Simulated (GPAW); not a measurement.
The Ti L₃ edge of atom 2 in Ti3InC (Pm-3m), with 2 C at 2.12 Å (linear, site symmetry 4/mmm), was computed in 2 ways: excited-electron core hole (neutral cell) and no core hole. Program and functional: GPAW, LDA, Gaussian full width 0.9 eV up to 4 eV, rising linearly to 3.5 eV at 25 eV; cells of 5 and 20 atoms (the run without a hole in the smaller).

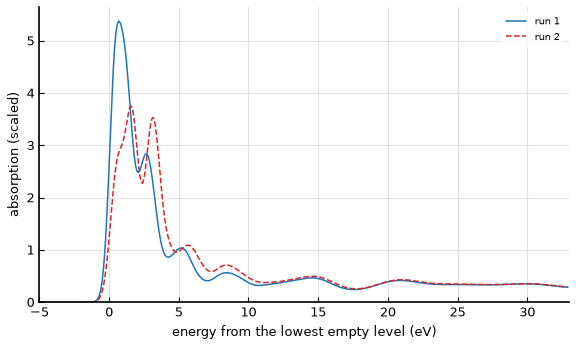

Each run is counted from its own lowest empty level or Fermi level and scaled to a mean of 1 over its first 20 eV.

Question: Which run is which?

Run 1: excited-electron core hole (neutral cell) (area from −2 to 6 eV 15.3, main maxima 0.7 eV (5.38), 2.7 eV (2.84), 5.2 eV (1.04) and 8.4 eV (0.56)). Run 2: no core hole (area from −2 to 6 eV 13.9, main maxima 1.6 eV (3.75), 3.1 eV (3.53), 5.7 eV (1.09) and 8.4 eV (0.71)). With each curve scaled to its own mean, the area from −2 to 6 eV with the hole is 15.3 against 13.9, and the centre of weight from −1 to 20 eV moves by -0.8 eV (first and strongest maxima below 20 eV: 1.6 eV (3.75), 3.1 eV (3.53) and 5.7 eV (1.09) without the hole, 0.7 eV (5.38), 2.7 eV (2.84) and 5.2 eV (1.04) with it); the shape changes all the same, by 45 % r.m.s.

Measured cost of the runs behind these results (GPAW, LDA, Ti3InC, cutoff 430 eV), all on 4 MPI ranks of Arm Neoverse V2, shared host:

| run | atoms | k-mesh | spectrum's k-mesh | empty bands | core hole | wall time |
| --- | --- | --- | --- | --- | --- | --- |
| SCF | 5 | 6×6×6 | – | – | – | 18 s |
| core-level spectrum | 5 | 8×8×8 | 7×7×7 | 63 | – | 57 s |
| core-level spectrum | 20 | 4×4×4 | 5×5×5 | 243 | XCH | 16 min |

[Hosts, paths, dates, database ids (printed as entryN), source tags and the programs' standing remarks are cut or masked in the printed files.]

[Lists of maxima count a maximum above −3 eV only where it reaches 4 % of the highest in the window and stands out from its surroundings by 2 % of it (1.5 % where it reaches 55 %); shoulders and weaker maxima are passed over, and of the rest the first, up to two pre-edge ones and the few strongest are named.]
